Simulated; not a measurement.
# Single-point calculation, with input and output: W$_{3}$N$_{4}$

W$_{3}$N$_{4}$ (7 atoms in the cell), computed with DFT PBE, scalar-relativistic, plane waves, PAW, no spin polarisation.

The structure derives from an entry of the Crystallography Open Database. It belongs to a series of runs on one base structure; here: scf threshold: 0.0001 eV. Figures and captions count atoms from 1; the log counts them from 0 in places.

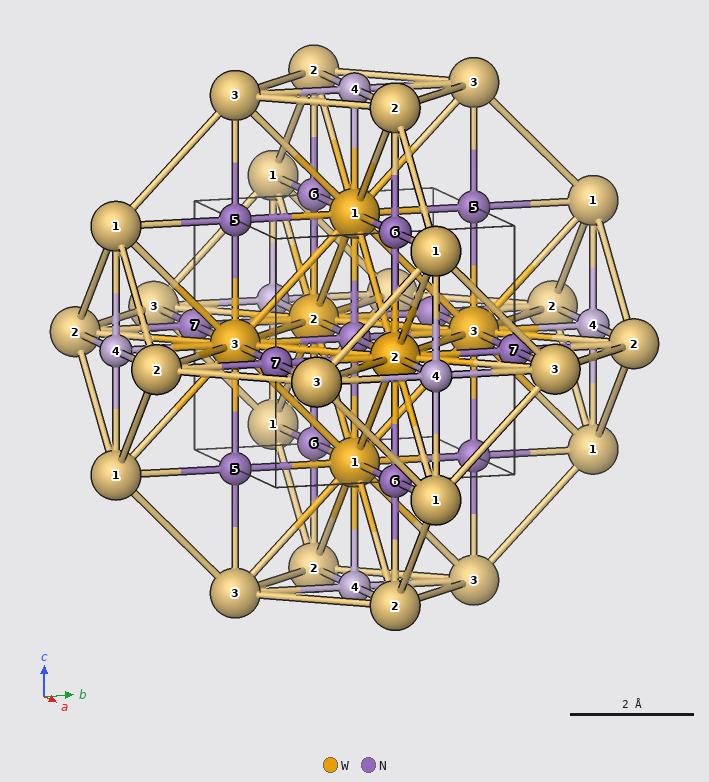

The input geometry (ball-and-stick view of the cell of the calculation, seen slightly off an axis; neighbours outside the cell are drawn fainter; atoms are numbered from 1 in the order of the input).

The input:
```yaml
crystal:
  lattice:
    - [4.122, 0.0, 0.0]
    - [0.0, 4.122, 0.0]
    - [0.0, 0.0, 4.122]
  atoms:
    - { symbol: W, position: [0.5, 0.5, 0.0] }
    - { symbol: W, position: [0.0, 0.5, 0.5] }
    - { symbol: W, position: [0.5, 0.0, 0.5] }
    - { symbol: "N", position: [0.5, 0.5, 0.5] }
    - { symbol: "N", position: [0.5, 0.0, 0.0] }
    - { symbol: "N", position: [0.0, 0.5, 0.0] }
    - { symbol: "N", position: [0.0, 0.0, 0.5] }
basis:
  ecutwfc: 420
kpoints:
  mp_grid: { grid: [10, 10, 10] }
hamiltonian:
  xc: pbe
scf:
  occupations: { method: gaussian, width: 0.1 }
  convergence: { dr2_threshold: "0.0001 eV" }
output:
  forces: true
  stress: true
  eigenvalues: true
```

Command:
```bash
dft run input.yaml --threads 2 --pin off --max-ram 5120MiB --backend cpu --events-out ev --progress --plain --runs-dir out
```

Log:
```
Warning: scf.convergence.dr2_threshold = 1e-4 eV is looser than this run's default, which is 1e-7 eV or tighter. The error in the forces grows as the threshold's square root, so leave the key out unless less accurate forces are enough
Warning: output.stress: scf.convergence.dr2_threshold = 1e-4 eV is looser than the 7e-10 eV advised for a printed stress (1e-10 eV for each atom of the cell: 7). What an SCF threshold leaves in a stress goes as its square root, and in the free energy as the threshold itself, and one threshold admits the most on a small cell: of the crystals measured, under no hybrid functional and no lock of the moments, on runs that ended without the residual-converged pass, on stresses that held no estimate of that error, the worst erred by over 100 MPa in a component at 1e-7 eV an atom and by under 5 at 1e-10. Set scf.convergence.dr2_threshold to 7e-10 eV or tighter. The threshold is an SCF's pass mark: one that does not reach it within its budget of iterations ends unconverged, or closes short of it on a stop that the run arms, and scf.convergence.dr2_threshold's page says what that costs each kind of run
Engine: dft, aarch64-unknown-linux-gnu
Pseudopotentials: kind: paw
Pseudopotential: W, paw, valence charge 14, recommended cutoff 420 eV (normal), W.paw
Pseudopotential: N, paw, valence charge 5, recommended cutoff 420 eV (normal), N.paw
Functional definition: PBE
  parameter kappa = 0.804
  parameter beta = 0.06672455060314922
  exchange = pbe_x(kappa = kappa, mu = beta*pi^2/3)
  correlation = pbe_c(beta = beta)
Crystal: 7 atoms, lattice volume = 70.036 Å³
Basis set: ecut = 420 eV, 1357 PW (Γ), exchange–correlation on 60×60×60 points (8 copies of the dense FFT grid, shifted against one another)
Bands: 38, of which v1, the nominal top of the filled ones, is band 31 counted from 1 (30 counted from 0)
Symmetry: 48 space group operations
Space group: Pm-3m (ITA 221), of the structure as read, at distance tolerance 4.1e-5 Å
k-points: 56 of 1000
Non-local potential: W, projectors of the file, l = 0: 3, l = 1: 2, l = 2: 2, l = 3: 1
Non-local potential: N, projectors of the file, l = 0: 2, l = 1: 2, l = 2: 1
PAW form: soft (Blöchl's): semilocal exchange-correlation on the pseudo side does not see the compensation charge
PAW one-centre angular grid: W, 590 points (default); XC on 64 Gauss nodes
PAW one-centre angular grid: N, 110 points (default); XC on 64 Gauss nodes
Initial density: superposition of atomic densities (neutral atoms: chi_scale 0, normalization atom), corrected by the library's trained network
Initial wavefunctions: pseudopotential atomic-orbital guess
Functional: x = pbe(κ = 0.804, μ = 0.2195149727645171), c = pbe(β = 0.06672455060314922)
SCF iter   1: F=—  HF=-32690.453481 eV  |F-HF|=—  |Δ(HF+E_count)|=         —  Δρ=7.08e-3  dr2=2.35e-2  ethr=1.77e-3  ⟨swp⟩=7.1  Hψ=9065  notcnv=0
preconditioner: auto → LDOS  [metal: Δε(μ)=0.011 eV  Ē_g=9.682 eV  σ=0.100 eV  W_gap=0.06  n_scr=26 (ndim 8)  ℏωp=27.4 eV  f_vac=0.017  D(μ)=2.65/eV (n_scr^D=18)  β→1.0]
SCF iter   2: F=—  HF=-32690.451376 eV  |F-HF|=—  |Δ(HF+E_count)|=   2.11e-3  Δρ=3.91e-3  dr2=8.94e-3  ethr=3.79e-5  ⟨swp⟩=2.6  Hψ=4605  notcnv=0
SCF iter   3: F=—  HF=-32690.449391 eV  |F-HF|=—  |Δ(HF+E_count)|=   1.98e-3  Δρ=1.33e-3  dr2=1.24e-3  ethr=1.44e-5  ⟨swp⟩=2.0  Hψ=3070  notcnv=0
SCF iter   4: F=—  HF=-32690.449165 eV  |F-HF|=—  |Δ(HF+E_count)|=   2.26e-4  Δρ=2.42e-4  dr2=5.14e-5  ethr=2.00e-6  ⟨swp⟩=2.0  Hψ=2990  notcnv=0
iter 5 did not close the SCF: its close was put off for the readings that it lacked (scf_convergence_deferred on its scf_iter line)
SCF iter   5: F=-32690.449155 eV  HF=-32690.449156 eV  |F-HF|=1.29e-6  |Δ(HF+E_count)|=   9.24e-6  Δρ=4.85e-5  dr2=1.72e-6  ethr=8.30e-8  ⟨swp⟩=2.0  Hψ=3141  notcnv=0
SCF iter   6: F=-32690.449156 eV  HF=-32690.449156 eV  |F-HF|=2.65e-8  |Δ(HF+E_count)|=   2.84e-7  Δρ=7.93e-6  dr2=4.15e-8  ethr=2.78e-9  ⟨swp⟩=6.6  Hψ=7944  notcnv=0
SCF 1 converged in 6 iterations: F = -32690.449156 eV  dr2 = 4.15e-8
  greatest PAW one-centre occupation: 1.000 electrons in one spin orbital (limit 2), on the W atom at site 1 (counted from 0), in its partial waves of l = 0
```

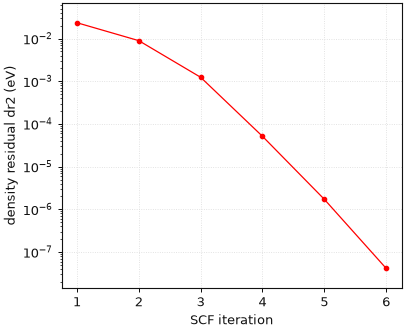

Convergence of the self-consistent field: density residual dr2 against the SCF iteration. The residual falls at every step.

```
SCF converged after 6 iterations
Free energy (F): -32690.449156 eV
Harris-Foulkes:  -32690.449156 eV  (|F-HF|=2.65e-8)
Internal energy: -32690.436137 eV  (E = F + TS)
E sigma→0 (E₀):  -32690.442647 eV
Entropy (-TS):   -0.013019 eV (-1.860 meV/atom)
Fermi energy:    20.423301 eV
--- Per-component energies (eV) ---
  E_band       = -211.692793
  E_kinetic    = 1897.906052
  E_local      = -2821.530158  (includes V_loc(G=0)·N_el)
  E_nonlocal   = 183.001036
  E_hartree    = 1005.689708
  E_xc         = -1047.016334
  E_vxc        = -1029.846407  (∫ρ·V_xc dr)
  E_paw        = -26197.622493  (= ΣΔE_a)
  E_vpaw       = -452.600164  (= ΣTr[D̂ρ^β])
  E_aug_tail   = 0.000269  (compensation charges beyond the density's cutoff)
  E_ewald      = -5710.864215
  E_smearing   = -0.013019  (= −TS)
  E_closure    = 0.000000  (closes the sum)
  Σ components = -32690.449156   (vs F -32690.449156, Δ=0.00e0)
--- Forces (eV/Å), atoms counted from 1 ---
  atom   1  W      0.00000000     0.00000000    -0.00000000
  atom   2  W      0.00000000     0.00000000     0.00000000
  atom   3  W      0.00000000    -0.00000000     0.00000000
  atom   4  N      0.00000000     0.00000000     0.00000000
  atom   5  N      0.00000000     0.00000000     0.00000000
  atom   6  N      0.00000000     0.00000000    -0.00000000
  atom   7  N      0.00000000     0.00000000     0.00000000
  max |Σ_I F_I| component: 1.23e-28 eV/Å
--- Stress (GPa, compression-positive) ---
       27.023474       0.000000       0.000000
        0.000000      27.023474       0.000000
        0.000000       0.000000      27.023474
  P = ⅓ Tr σ = 27.0235 GPa (270.235 kbar)
--- Band table (eV; the first three rows and the last of 56) ---
  k-point 0: bands = ["-55.2711", "-55.1814", "-55.1814", "-20.0448", "-20.0448", "-20.0448", "-19.4488", "-19.4488", "-19.4488", "-19.3043", "-19.3043", "-19.3043", "0.3403", "2.7013", "3.8243", "3.8243", "13.7325", "13.7325", "13.7325", "14.5650", "14.5650", "14.5650", "16.0033", "16.0033", "16.0033", "16.9262", "16.9262", "16.9262", "18.1952", "18.1952", "18.1952", "19.5454", "19.5454", "19.5454", "20.1570", "20.1570", "21.9883", "23.3794"]
  k-point 1: bands = ["-55.2692", "-55.1833", "-55.1814", "-20.0362", "-20.0362", "-20.0321", "-19.4517", "-19.4517", "-19.4510", "-19.3241", "-19.3106", "-19.3106", "0.4257", "2.7703", "3.8306", "3.9098", "13.4266", "13.6628", "13.6628", "14.4092", "14.4092", "14.5971", "15.4905", "16.2449", "16.2449", "16.3906", "17.0096", "17.0096", "17.8326", "17.8786", "17.8786", "19.4601", "19.9714", "19.9714", "20.2045", "20.9119", "22.2928", "23.3017"]
  k-point 2: bands = ["-55.2636", "-55.1889", "-55.1813", "-20.0125", "-20.0125", "-19.9947", "-19.4611", "-19.4611", "-19.4568", "-19.3798", "-19.3265", "-19.3265", "0.6604", "2.9563", "3.8502", "4.1466", "12.6555", "13.4868", "13.4868", "14.1599", "14.1599", "14.3901", "14.6851", "15.2543", "16.4960", "16.4960", "17.3659", "17.3659", "17.4010", "17.5157", "17.5157", "19.2375", "20.2874", "20.7572", "20.7572", "22.1043", "22.7672", "23.0375"]
  k-point 55: bands = ["-55.2111", "-55.2111", "-55.2111", "-20.5260", "-19.8592", "-19.8592", "-19.8592", "-19.4528", "-19.4528", "-19.1774", "-19.1774", "-19.1774", "3.5408", "5.6425", "5.6425", "5.6425", "9.1161", "9.1161", "9.1161", "11.3455", "12.2317", "12.2317", "12.2317", "12.4074", "12.4074", "12.4074", "17.4302", "17.4302", "21.6590", "21.6590", "21.6590", "22.2358", "22.2358", "22.2358", "23.2232", "23.2232", "23.4695", "26.1076"]
```

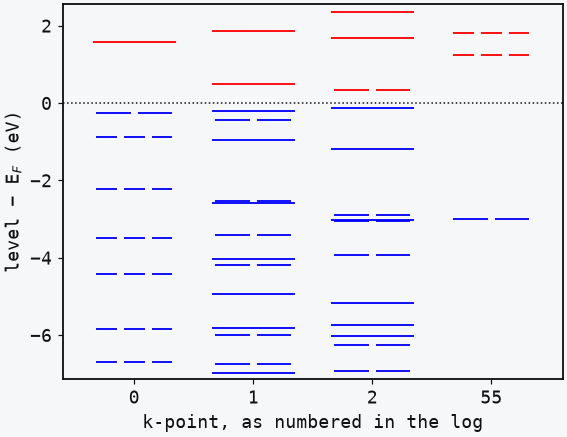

Kohn–Sham levels near the Fermi level (dotted) at the few k-points that the log prints; levels within 0.02 eV of each other stand side by side. The system is metallic on the full mesh.

Results in brief:

```json
{"quantity": "outcome", "value": "converged"}
{"quantity": "space group (tolerance 0.01 Å)", "value": "Pm-3m (221)"}
{"quantity": "electrons treated", "value": "62"}
{"quantity": "free energy", "value": "−32690.4492 eV"}
{"quantity": "Fermi energy", "value": "20.423 eV"}
{"quantity": "gap on the k-point mesh", "value": "none (metallic)"}
{"quantity": "pressure", "value": "27.02 GPa"}
{"quantity": "largest force (length of the vector)", "value": "under 0.001 eV/Å"}
{"quantity": "hardware", "value": "2 threads of Arm Neoverse N1, 54 GiB of memory available, shared host"}
{"quantity": "wall time", "value": "8.7 s (CPU time 17 s)"}
{"quantity": "peak memory", "value": "0.4 GiB"}
```

Remarks:

The program warns: the SCF threshold is loose for the printed forces; the SCF threshold is looser than advised for the printed stress. Spin–orbit coupling is left out, which matters for W. The cell is under a pressure of 27 GPa at this level, so it is not at its equilibrium volume.
